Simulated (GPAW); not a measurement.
The Cl K edge of atom 2 in CaCl2 (Fm-3m), with 4 Ca at 2.91 Å (tetrahedral, site symmetry -43m), was computed in 2 ways: full core hole (charged cell) and no core hole. Program and functional: GPAW, LDA, Gaussian full width 0.9 eV up to 4 eV, rising linearly to 3.5 eV at 25 eV; cells of 3 and 12 atoms (the run without a hole in the smaller).

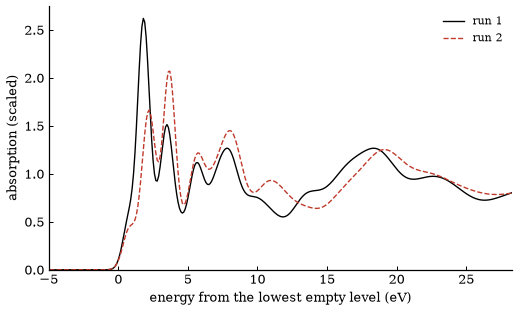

Each run is counted from its own lowest empty level or Fermi level and scaled to a mean of 1 over its first 20 eV.

Q: Which run is which?

Run 1: full core hole (charged cell) (area from −2 to 6 eV 6.8, main maxima 1.8 eV (2.62), 3.5 eV (1.51), 7.8 eV (1.27) and 18.3 eV (1.27)). Run 2: no core hole (area from −2 to 6 eV 6.4, main maxima 2.2 eV (1.66), 3.7 eV (2.07), 8.0 eV (1.45) and 19.1 eV (1.25)). With each curve scaled to its own mean, the area from −2 to 6 eV with the hole is 6.8 against 6.4, and the centre of weight from −1 to 20 eV moves by -0.0 eV (first and strongest maxima below 20 eV: 2.2 eV (1.66), 3.7 eV (2.07) and 8.0 eV (1.45) without the hole, 1.8 eV (2.62), 3.5 eV (1.51) and 7.8 eV (1.27) with it); the shape changes all the same, by 29 % r.m.s.

Measured cost of the runs behind these results (GPAW, LDA, CaCl2, cutoff 430 eV), all on 4 MPI ranks of Intel Xeon Platinum 8488C (Sapphire Rapids), shared host:

| run | atoms | k-mesh | spectrum's k-mesh | empty bands | core hole | wall time |
| --- | --- | --- | --- | --- | --- | --- |
| SCF | 3 | 7×7×7 | – | – | – | 5.3 s |
| core-level spectrum | 3 | 7×7×7 | 6×6×6 | 48 | – | 8.8 s |
| core-level spectrum | 12 | 3×3×3 | 4×4×4 | 182 | FCH | 91 s |

[Hosts, paths, dates, database ids (printed as entryN), source tags and the programs' standing remarks are cut or masked in the printed files.]

[Lists of maxima count a maximum above −3 eV only where it reaches 4 % of the highest in the window and stands out from its surroundings by 2 % of it (1.5 % where it reaches 55 %); shoulders and weaker maxima are passed over, and of the rest the first, up to two pre-edge ones and the few strongest are named.]
